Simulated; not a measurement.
Single-point calculation of SiH3O (charge −1)

SiH3O, charge −1, computed with RKS wB97M-V/def2-TZVPPD.

The geometry comes from this level: PBE0-D4/def2-TZVPD.

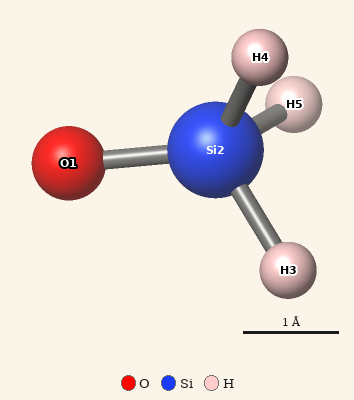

Figure 1. The structure (ball-and-stick view, seen at a tilt; atoms are numbered from 1 in the order of the input). Bond lengths as drawn: H–Si 1.53 Å and O–Si 1.56 Å.

Input file
```yaml
crystal:
  periodic: [false, false, false]
  atoms:
    - {symbol: O, position_ang: [-1.438294, 0.317843, 0.781980]}
    - {symbol: Si, position_ang: [-0.089414, 0.019771, 0.048597]}
    - {symbol: H, position_ang: [-0.143585, -0.117204, -1.475660]}
    - {symbol: H, position_ang: [0.639671, -1.270631, 0.433721]}
    - {symbol: H, position_ang: [1.031623, 1.050222, 0.211362]}
basis:
  gaussian: {orbitals: "def2-TZVPPD.json"}
total_charge: -1
hamiltonian: {xc: {name: wB97M-V}}
```

Hardware: 2 threads of Intel Xeon, 11 GiB of memory available, shared host.

Run as:
```bash
dft run in.yaml --threads 2 --pin off --events-out ev --progress --plain --max-ram 4352MiB
```

Output
```
Functional definition: wB97M-V
  name "wB97M-V"
  cite "Mardirossian & Head-Gordon, J. Chem. Phys. 144, 214110 (2016) doi:10.1063/1.4952647"
  cite "Becke, J. Chem. Phys. 107, 8554 (1997) doi:10.1063/1.475007"
  cite "Vydrov & Van Voorhis, J. Chem. Phys. 133, 244103 (2010) doi:10.1063/1.3521275"
  # Of w^i u^j: cxij and so on, Table III.
  parameter omega = 0.3/bohr
  parameter cx = 0.15
  parameter cx01 = 1.007
  parameter cx10 = 0.259
  parameter css00 = 0.443
  parameter css04 = -1.437
  parameter css10 = -4.535
  parameter css20 = -3.390
  parameter css43 = 4.278
  parameter cos00 = 1.000
  parameter cos10 = 1.358
  parameter cos20 = 2.924
  parameter cos21 = -8.812
  parameter cos60 = -1.390
  parameter cos61 = 9.142
  parameter b = 6.0
  parameter c = 0.01
  gx(w, u) = 1 - cx + cx01*u + cx10*w
  gss(w, u) = css00 + css04*u^4 + css10*w + css20*w^2 + css43*w^4*u^3
  gos(w, u) = cos00 + cos10*w + (cos20 + cos21*u)*w^2 + (cos60 + cos61*u)*w^6
  exchange = spin_sum(e_x_unif_sr(omega)*gx(b97_w, b97_u_x)) + cx*exact_x_sr(omega) + exact_x_lr(omega)
  correlation = spin_sum(e_c_pw_mod_same_spin*gss(b97_w, b97_u_same))
      + integral(e_c_pw_mod_opposite_spin*gos(b97_w_opposite, b97_u_opposite)) + vv10(b, c)
671 factors; their error is unknown
200 factors; integrals over basis functions are off by at most 2.5e-5 eV
mean field evaluation 1: about -9974.0901 eV, gradient 1.7e1 eV
mean field evaluation 2: about -9974.1104 eV, gradient 2.1e1 eV
mean field evaluation 4: about -9974.8019 eV, gradient 7.8e-1 eV
mean field evaluation 8: about -9974.8163 eV, gradient 2.7e-1 eV
mean field -9974.81643820 eV, -366.5677429304 hartree, gradient 4.4e-5 eV, S^2 0.000000; 0 other end points of the search recorded, 0 dependent functions left out
reference -9974.81649013 eV, -366.5677448387 hartree; 13, 13 occupied and 126, 126 virtual orbitals, 671 factors
Total energy: -9974.81649013 eV, -366.5677448387 hartree
```

Results in brief

- outcome: converged
- total energy: −9974.8165 eV
- SCF solution under orbital rotations: stable
- wall time: 1.9 s (CPU time 3.5 s)
- peak memory: 0.27 GiB
